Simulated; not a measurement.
# The crystal structure of SnS

SnS, cubic, space group F4̄3m (No. 216), a = 6.419 Å. This is the relaxed structure, by PBEsol.

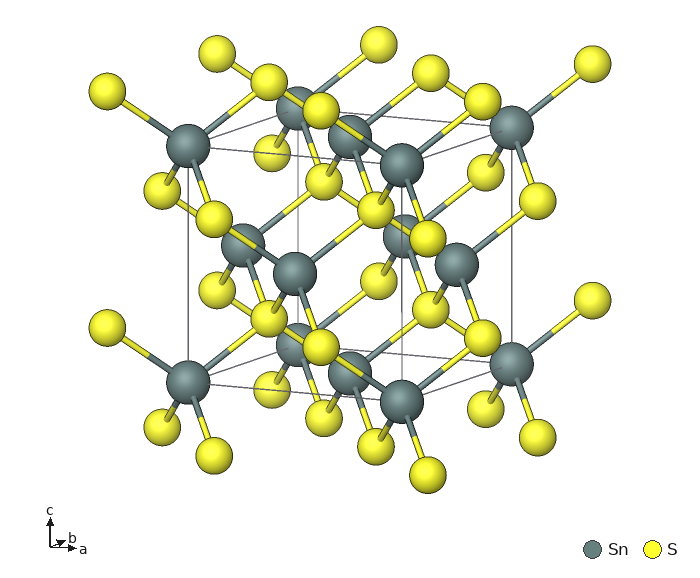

Thin lines mark the conventional cell. Atoms beyond the cell are drawn where they complete the neighbours of those inside.

Around each Sn lie four S, at the corners of a regular tetrahedron, 2.78 Å away. The SnS₄ tetrahedra share corners with one another. Each S is bound to four Sn. The bonds link all atoms into one three-dimensional net.

With 4 formula units in a cell of 264.4 Å³ the density is 3.79 g/cm³. The structure is taken as given: this run doesn't tell whether it is the form that the compound takes at room conditions.

Measured cost: 6.5 s on 4 threads of Arm Neoverse V1, shared host (cell relaxation, PBEsol, SnS, 2 atoms, k-mesh 12×12×12, cutoff 420 eV).
